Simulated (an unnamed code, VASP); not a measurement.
**Cross-check of BaS between VASP and the unnamed code**

Wanted: the spread between two codes on one cell, functional and k mesh.

Main program and level: unnamed code; plane waves, with VASP 6.6.1 beside it; band structure at r2SCAN-EpsX.

## 1. Starting point

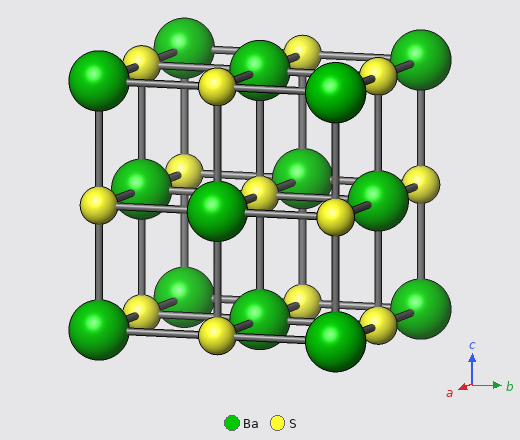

The cell as given, slightly off an axis (barium green, sulfur yellow). This picture shows the conventional cell, with its axes. Some periodic images of atoms are drawn too.

As a file:

```cif
data_structure
_symmetry_space_group_name_H-M 'Fm-3m'
_symmetry_Int_Tables_number 225
_cell_length_a 6.3875
_cell_length_b 6.3875
_cell_length_c 6.3875
_cell_angle_alpha 90.000
_cell_angle_beta 90.000
_cell_angle_gamma 90.000
_cell_volume 260.61
loop_
_atom_site_label
_atom_site_type_symbol
_atom_site_symmetry_multiplicity
_atom_site_Wyckoff_symbol
_atom_site_fract_x
_atom_site_fract_y
_atom_site_fract_z
_atom_site_occupancy
Ba1 Ba 4 a 0.00000 0.00000 0.00000 1
S1 S 4 b 0.50000 0.00000 0.00000 1
```

## 2. The unnamed code: band structure, r2SCAN-EpsX

The unnamed code runs on its default PAW (the set named soft_2) files.

Levels along a path test the potential and the projectors away from the mesh points.

Input file input.yaml:

```yaml
crystal:
  lattice:
    - [0.0, 3.19375, 3.19375]
    - [3.19375, 0.0, 3.19375]
    - [3.19375, 3.19375, 0.0]
  atoms:
    - { symbol: Ba, position: [0.0, 0.0, 0.0] }
    - { symbol: S, position: [0.5, 0.5, 0.5] }
hamiltonian:
  xc: { exchange: r2scan, correlation: r2scan, exx: { coeff: 0.197 } }
  pseudopotentials: { kind: paw }
kpoints:
  mp_grid: { grid: [4, 4, 4] }
  band_path:
    path:
      - [0.0, 0.0, 0.0]
      - [0.5, 0.0, 0.5]
      - [0.5, 0.22222, 0.72222]
      - [0.40278, 0.34722, 0.75]
      - [0.125, 0.125, 0.25]
      - [0.27778, 0.27778, 0.27778]
      - [0.55556, 0.38889, 0.55556]
      - [0.58333, 0.25, 0.66667]
      - [0.5, 0.30556, 0.69444]
      - [0.48611, 0.48611, 0.52778]
      - [0.625, 0.25, 0.625]
      - [0.5, 0.0, 0.5]
    npoints: 1
scf:
  occupations: { method: gaussian, width: 0.03 }
  n_extra_bands: 7
output:
  forces: true
  stress: true
  eigenvalues: true
```

Command:

```console
$ dft run input.yaml --threads 4 --pin off --max-ram 9216MiB --backend cpu --events-out ev --progress --plain --runs-dir out
```

Numbers of over 12 decimals in the logs are rounded to 6 here.

What it wrote:

```text
Warning: output.stress: scf.convergence.dr2_threshold = 1e-7 eV (the SCF's general default) is looser than the 2e-10 eV advised for a printed stress (1e-10 eV for each atom of the cell: 2). What an SCF threshold leaves in a stress goes as its square root, and in the free energy as the threshold itself, and one threshold admits the most on a small cell: [figures from the program's tests cut] Set scf.convergence.dr2_threshold to 2e-10 eV or tighter. The threshold is an SCF's pass mark: one that does not reach it within its budget of iterations ends unconverged, or closes short of it on a stop that the run arms, and scf.convergence.dr2_threshold's page says what that costs each kind of run
Warning: output.stress: scf.exx.energy_threshold = 1e-6 eV is looser than the 2e-8 eV advised for a stress under a hybrid functional (1e-8 eV for each atom of the cell: 2). Every SCF of the exchange loop can meet its threshold on dr2 while the loop round them stops early: no threshold on dr2 bounds what that leaves in the stress. Set scf.exx.energy_threshold to 2e-8 eV or tighter. The threshold is the loop's pass mark: a loop that does not reach it within its budget of cycles ends unconverged, and scf.exx.energy_threshold's page has the law
scf.n_extra_bands = 7 over 8 filled bands (N_el = 16.0): the run solves 15 bands
Engine: dft, aarch64-unknown-linux-gnu
Pseudopotentials: kind: paw
Pseudopotential: Ba, paw, valence charge 10, recommended cutoff 500 eV (meta_gga), Ba.paw
Pseudopotential: S, paw, valence charge 6, recommended cutoff 500 eV (meta_gga), S.paw
Functional definition: unnamed
  parameter a_1 = 0.197
  exchange = (1 - a_1)*r2scan_x + a_1*exact_x
  correlation = r2scan_c
Crystal: 2 atoms, lattice volume = 65.153 Å³
Basis set: ecut = 500 eV, 1639 PW (Γ), exchange–correlation on 144×144×144 points (64 copies of the dense FFT grid, shifted against one another)
Bands: 15, of which v1, the nominal top of the filled ones, is band 8 counted from 1 (7 counted from 0)
Symmetry: 48 space group operations
Space group: Fm-3m (ITA 225), of the structure as read, at distance tolerance 4.0e-5 Å
k-points: 8 of 64
Non-local potential: Ba, projectors of the file, l = 0: 3, l = 1: 2, l = 2: 2, l = 3: 2
Non-local potential: S, projectors of the file, l = 0: 2, l = 1: 2, l = 2: 2
PAW form: soft (Blöchl's): semilocal exchange-correlation on the pseudo side does not see the compensation charge
PAW frozen core: Ba, regenerated for the run's functional, and the local potential with it (the file was generated under x = pbe(κ = 0.804, μ = 0.219515), c = pbe(β = 0.066725))
PAW frozen core: S, regenerated for the run's functional, and the local potential with it (the file was generated under x = pbe(κ = 0.804, μ = 0.219515), c = pbe(β = 0.066725))
PAW one-centre angular grid: Ba, 302 points (default); XC on 160 Gauss nodes
PAW one-centre angular grid: S, 302 points (default); XC on 160 Gauss nodes
Initial density: superposition of atomic densities (neutral atoms: chi_scale 0, normalization atom), corrected by the library's trained network
Initial wavefunctions: pseudopotential atomic-orbital guess
Functional: x = r2scan, c = r2scan; τ floored in thin density (d = 2e-4 eV/Å³), warm-up for x = 0.803 r2scan + 0.197 exact, c = r2scan; τ floored in thin density (d = 2e-4 eV/Å³)
SCF iter   1: F=—  HF=-6875.071845 eV  |F-HF|=—  |Δ(HF+E_count)|=         —  Δρ=4.03e-3  dr2=1.03e-2  dr2_τ=5.52e-3  ethr=1.77e-3  ⟨swp⟩=15.0  Hψ=801  notcnv=1
preconditioner: auto → none  [insulator: Δε(μ)=2.591 eV  Ē_g=13.862 eV  σ=0.030 eV  W_gap=1.00  n_scr=14 (ndim 8)  ℏωp=17.2 eV  f_vac=0.000  D(μ)=0.00/eV (n_scr^D=0)]
SCF iter   2: F=—  HF=-6875.125026 eV  |F-HF|=—  |Δ(HF+E_count)|=   5.32e-2  Δρ=1.79e-3  dr2=1.18e-3  dr2_τ=1.42e-4  ethr=6.43e-5  ⟨swp⟩=6.2  Hψ=450  notcnv=0  defer=6
iter 3 solved again at ethr=4.34e-7 eV; its pass at ethr=7.38e-6 eV (dr2=6.95e-5 eV) is discarded
SCF iter   3: F=-6875.125323 eV  HF=-6875.125283 eV  |F-HF|=3.96e-5  |Δ(HF+E_count)|=   2.58e-4  Δρ=4.47e-4  dr2=6.87e-5  dr2_τ=6.95e-6  ethr=4.34e-7  ⟨swp⟩=3.8  Hψ=538  notcnv=0  defer=2
SCF 1 stopped early in 3 iterations: F = -6875.125323 eV  dr2 = 6.87e-5
  greatest PAW one-centre occupation: 0.949 electrons in one spin orbital (limit 2), on the Ba atom at site 0 (counted from 0), in its partial waves of l = 0
Initial density: handed on by an earlier stage of this run
Initial wavefunctions: those handed on with the density
Functional: x = 0.803 r2scan + 0.197 exact, c = r2scan; τ floored in thin density (d = 2e-4 eV/Å³)
Frozen-core exchange: fock
SCF iter   1: F=—  HF=-6875.189478 eV  |F-HF|=—  |Δ(HF+E_count)|=         —  Δρ=1.40e-3  dr2=2.45e-3  dr2_τ=6.25e-5  ethr=4.30e-6  ⟨swp⟩=10.8  Hψ=690  notcnv=0
preconditioner: auto → none  [insulator: Δε(μ)=3.725 eV  Ē_g=15.583 eV  σ=0.030 eV  W_gap=1.00  n_scr=14 (ndim 8)  ℏωp=17.2 eV  f_vac=0.000  D(μ)=0.00/eV (n_scr^D=0)]
SCF iter   2: F=—  HF=-6875.188746 eV  |F-HF|=—  |Δ(HF+E_count)|=   7.32e-4  Δρ=5.36e-4  dr2=2.51e-4  dr2_τ=2.10e-5  ethr=4.30e-6  ⟨swp⟩=4.2  Hψ=353  notcnv=0
SCF iter   3: F=—  HF=-6875.189765 eV  |F-HF|=—  |Δ(HF+E_count)|=   1.02e-3  Δρ=3.06e-4  dr2=7.00e-5  dr2_τ=2.88e-6  ethr=9.66e-7  ⟨swp⟩=4.6  Hψ=322  notcnv=0  defer=2
SCF iter   4: F=—  HF=-6875.189752 eV  |F-HF|=—  |Δ(HF+E_count)|=   1.25e-5  Δρ=1.10e-4  dr2=1.19e-5  dr2_τ=4.69e-7  ethr=4.17e-7  ⟨swp⟩=2.2  Hψ=190  notcnv=0
SCF iter   5: F=—  HF=-6875.189751 eV  |F-HF|=—  |Δ(HF+E_count)|=   1.03e-6  Δρ=8.81e-6  dr2=2.34e-6  dr2_τ=2.84e-9  ethr=5.39e-8  ⟨swp⟩=3.4  Hψ=215  notcnv=0
SCF iter   6: F=—  HF=-6875.189767 eV  |F-HF|=—  |Δ(HF+E_count)|=   1.57e-5  Δρ=2.75e-5  dr2=1.20e-6  dr2_τ=3.98e-8  ethr=2.47e-10  ⟨swp⟩=6.1  Hψ=550  notcnv=0  defer=11
SCF iter   7: F=-6875.189766 eV  HF=-6875.189766 eV  |F-HF|=1.43e-9  |Δ(HF+E_count)|=   3.62e-7  Δρ=2.72e-6  dr2=7.19e-8  dr2_τ=2.68e-10  ethr=2.47e-10  ⟨swp⟩=5.2  Hψ=333  notcnv=0
SCF 2 converged in 7 iterations: F = -6875.189766 eV  dr2 = 7.19e-8
  greatest PAW one-centre occupation: 0.951 electrons in one spin orbital (limit 2), on the Ba atom at site 0 (counted from 0), in its partial waves of l = 0
hybrid outer 1: dexx = +1.111e-3 eV, tail = 1.49e-6 eV
Frozen-core exchange: fock
SCF iter   1: F=—  HF=-6875.189778 eV  |F-HF|=—  |Δ(HF+E_count)|=         —  Δρ=1.17e-5  dr2=3.53e-8  dr2_τ=1.16e-8  ethr=4.66e-8  ⟨swp⟩=6.9  Hψ=389  notcnv=0
preconditioner: auto → none  [insulator: Δε(μ)=3.698 eV  Ē_g=15.574 eV  σ=0.030 eV  W_gap=1.00  n_scr=14 (ndim 8)  ℏωp=17.2 eV  f_vac=0.000  D(μ)=0.00/eV (n_scr^D=0)]
SCF iter   2: F=-6875.189778 eV  HF=-6875.189778 eV  |F-HF|=3.51e-9  |Δ(HF+E_count)|=   1.18e-8  Δρ=5.36e-6  dr2=6.02e-9  dr2_τ=3.39e-9  ethr=2.11e-10  ⟨swp⟩=3.8  Hψ=231  notcnv=0
SCF 3 converged in 2 iterations: F = -6875.189778 eV  dr2 = 6.02e-9
  Residual-converged pass: ⟨swp⟩=3.8  Hψ=263  notcnv=0  max |occ|·‖R‖ = 2.1e-6 eV (tolerance 2.4e-6 eV)  dr2=6.17e-9  dr2_τ=3.45e-9  dr2_onsite=2.61e-10  max |Δocc| = 0.0e0
hybrid outer 2: dexx = +2.098e-8 eV, tail = 2.01e-8 eV, Δε = 2.51e-4 eV (about 3.01e-5 eV left of the loop's levels)
NSCF: frozen V_eff on 12 k-points
hybrid SCF converged: 2 outer / 9 inner (+3 warm-up), last move |dexx| = 2.10e-8 eV, tail = 2.01e-8 eV
Stability not checked: this state was not tested for a lower state beside it, because the functional holds exact exchange (a hybrid, or Hartree-Fock), whose exchange loop this test does not read (fock_operator; see scf.lower_state_search)
Free energy (F): -6875.189778 eV
Frozen-core exchange: fock
Harris-Foulkes:  -6875.189778 eV  (|F-HF|=3.51e-9)
Internal energy: -6875.189778 eV  (E = F + TS)
E sigma→0 (E₀):  -6875.189778 eV
Fermi energy:    6.684806 eV
--- Per-component energies (eV) ---
  E_band       = -77.796699
  E_kinetic    = 276.292554
  E_local      = -400.347470  (includes V_loc(G=0)·N_el)
  E_nonlocal   = 83.800273
  E_hartree    = 127.009035
  E_xc         = -206.139562
  E_vxc        = -198.343115  (∫ρ·V_xc dr)
  E_exx        = -29.129185  (= α·E_x^exact, valence–valence)
  E_paw        = -5876.255433  (= ΣΔE_a)
  E_vpaw       = -43.209635  (= ΣTr[D̂ρ^β])
  E_aug_tail   = 0.000000  (compensation charges beyond the density's cutoff)
  E_vtau       = 8.251029  (kinetic-family band-sum trace: ∫τ·v_τ [+ j·A + Jᵃ·Aᵃ] dr)
  E_ewald      = -850.237565
  E_core_change = -0.182422  (= ΣΔE_core)
  E_smearing   = -0.000000  (= −TS)
  E_closure    = -0.000004  (closes the sum)
  Σ components = -6875.189778   (vs F -6875.189778, Δ=0.00e0)
--- Forces (eV/Å), atoms counted from 1 ---
  atom   1  Ba    -0.00000000    -0.00000000    -0.00000000
  atom   2  S      0.00000000    -0.00000000    -0.00000000
  max |Σ_I F_I| component: 4.27e-30 eV/Å
--- Stress (GPa, compression-positive) ---
        0.646528      -0.000000      -0.000000
        0.000000       0.646528       0.000000
        0.000000      -0.000000       0.646528
  P = ⅓ Tr σ = 0.6465 GPa (6.465 kbar)
--- Band table (eV; the first three rows and the last of 8) ---
  k-point 0: bands = [... 4 lower, -6.6525, 4.8357, 4.8357, 4.8357, 10.2387, 10.4896, 10.4896, 10.4896, ... 3 higher]
  k-point 1: bands = [... 4 lower, -5.6056, 3.6833, 4.2200, 4.2200, 10.6164, 11.4124, 11.4124, 12.0807, ... 3 higher]
  k-point 2: bands = [... 4 lower, -5.0789, 2.8345, 3.7381, 3.7381, 12.0287, 12.2953, 13.1909, 13.1909, ... 3 higher]
  k-point 7: bands = [... 4 lower, -5.7868, 3.6894, 4.3583, 4.3583, 10.8081, 10.8081, 13.1863, 13.7647, ... 3 higher]
```

Run time: 30 s. Hardware: 4 threads of Arm Neoverse V2, shared host; peak memory 1.1 GiB; 1.7 min of CPU time.

The column dr2 measures how far the density is from self-consistency, as an energy; F and HF (Harris–Foulkes) agree once it is small.

## 3. VASP: band structure, r2SCAN-EpsX

The same cell, functional, mesh and smearing now go to VASP, with its own data sets and cutoff.

Lines of VASP's logs that name or quote its potential files are left out.

Input file INCAR:

```
SYSTEM = BaS
PREC = Accurate
ENCUT = 350
EDIFF = 1E-06
NELM = 100
ISMEAR = 0
SIGMA = 0.03
LREAL = .FALSE.
ALGO = Normal
LHFCALC = .TRUE.
AEXX = 0.197
METAGGA = R2SCAN
LASPH = .TRUE.
NBANDS = 14
PRECFOCK = Fast
HFRCUT = -1
LORBIT = 11
LWAVE = .FALSE.
LCHARG = .FALSE.
KPAR = 4
```

Input file POSCAR:

```
BaS
1.0
    0.0000000000      3.1937500000      3.1937500000
    3.1937500000      0.0000000000      3.1937500000
    3.1937500000      3.1937500000      0.0000000000
Ba S
1 1
Direct
    0.0000000000      0.0000000000      0.0000000000
    0.5000000000      0.5000000000      0.5000000000
```

Input file KPOINTS:

```
Automatic mesh
0
Gamma
4 4 4
0 0 0
```

Input file KPOINTS_OPT:

```
Line mode
10
Line-mode
Reciprocal
  0.00000000   0.00000000   0.00000000 GAMMA
  0.50000000   0.00000000   0.50000000 X

  0.50000000   0.00000000   0.50000000 X
  0.50000000   0.25000000   0.75000000 W

  0.50000000   0.25000000   0.75000000 W
  0.37500000   0.37500000   0.75000000 K

  0.37500000   0.37500000   0.75000000 K
  0.00000000   0.00000000   0.00000000 GAMMA

  0.00000000   0.00000000   0.00000000 GAMMA
  0.50000000   0.50000000   0.50000000 L

  0.50000000   0.50000000   0.50000000 L
  0.62500000   0.25000000   0.62500000 U

  0.62500000   0.25000000   0.62500000 U
  0.50000000   0.25000000   0.75000000 W

  0.50000000   0.25000000   0.75000000 W
  0.50000000   0.50000000   0.50000000 L

  0.50000000   0.50000000   0.50000000 L
  0.37500000   0.37500000   0.75000000 K

  0.62500000   0.25000000   0.62500000 U
  0.50000000   0.00000000   0.50000000 X
```

Potentials, in the order of the species: Ba_sv and S (PBE family, release 64).

Command:

```console
$ mpirun -np 4 vasp_std
```

What it wrote:

```text
[banner, memory and clock lines left out]
running    4 mpi-ranks, on    1 nodes
 distrk:  each k-point on    1 cores,    4 groups
 distr:  one band on    1 cores,    1 groups

 POSCAR found type information on POSCAR BaS
 POSCAR found :  2 types and       2 ions
|                                                                             |
|               ----> ADVICE to this user running VASP <----                  |
|                                                                             |
|     You enforced a specific xc type in the INCAR file but a different       |
|     [... a line on the potential file left out ...]
|     I HOPE YOU KNOW WHAT YOU ARE DOING!                                     |
|                                                                             |

 LDA part: xc-table for (None), standard interpolation
 found WAVECAR, reading the header
 POSCAR, INCAR and KPOINTS ok, starting setup
 FFT: planning ... GRIDC
 FFT: planning ... GRID_SOFT
 FFT: planning ... GRID
 HFRCUT set to (new)   9.984846
 reading WAVECAR
 the WAVECAR file was read successfully
 initial charge from wavefunction
 entering main loop
       N       E                     dE             d eps       ncg     rms          rms(c)
DAV:   1    -0.350560140115E+02   -0.35056E+02   -0.92094E-01   248   0.809E+00    0.295E+00
DAV:   2    -0.350628308670E+02   -0.68169E-02   -0.47511E-02   272   0.158E+00    0.200E+00
DAV:   3    -0.350571930578E+02    0.56378E-02   -0.85644E-03   248   0.655E-01    0.129E+00
DAV:   4    -0.350568135049E+02    0.37955E-03   -0.25687E-03   278   0.333E-01    0.865E-01
DAV:   5    -0.350567886367E+02    0.24868E-04   -0.33484E-04   296   0.121E-01    0.533E-01
DAV:   6    -0.350567698313E+02    0.18805E-04   -0.50791E-05   260   0.528E-02    0.298E-01
DAV:   7    -0.350567696366E+02    0.19471E-06   -0.19505E-05   248   0.342E-02    0.156E-01
DAV:   8    -0.350567715600E+02   -0.19234E-05   -0.52343E-06   260   0.194E-02    0.811E-02
DAV:   9    -0.350567726016E+02   -0.10416E-05   -0.17403E-06   192   0.124E-02    0.438E-02
DAV:  10    -0.350567732104E+02   -0.60882E-06   -0.94911E-07   172   0.960E-03
   1 F= -.35056773E+02 E0= -.35056773E+02  d E =-.162993E-27
 Start KPOINTS_OPT (optional k-point list driver)
k-point batch [1-8\100]
       N       E                     dE             ncg
DAV:   1    -0.418139119370E+03   -0.16615E+04      224
DAV:   2    -0.110347133827E+04   -0.68533E+03      284
DAV:   3    -0.116152725090E+04   -0.58056E+02      282
DAV:   4    -0.116258043908E+04   -0.10532E+01      300
DAV:   5    -0.116259327962E+04   -0.12841E-01      302
DAV:   6    -0.116259338615E+04   -0.10654E-03      318
DAV:   7    -0.116259338697E+04   -0.81789E-06      222
[...]
k-point batch [97-100\100]
       N       E                     dE             ncg
DAV:   1     0.144058386937E+04   -0.20544E+04      112
DAV:   2     0.113355480611E+04   -0.30703E+03      144
DAV:   3     0.110724874576E+04   -0.26306E+02      142
DAV:   4     0.110668824385E+04   -0.56050E+00      160
DAV:   5     0.110667331984E+04   -0.14924E-01      160
DAV:   6     0.110667286514E+04   -0.45470E-03      154
DAV:   7     0.110667285078E+04   -0.14362E-04      148
DAV:   8     0.110667285030E+04   -0.48164E-06      132
```

(Part 1 of 2 ends here.)

[Lines on the potential files, build, host, timing and source positions are cut from VASP's logs without a mark.]

[Logs are printed without paths, hosts, clocks, repeated set-up lines and the standing remarks that a program may print on its own settings, such as how far it seeks lower states.]

[Hosts, paths, dates, database ids (printed as entryN), source tags and the programs' standing remarks are cut or masked in the printed files.]
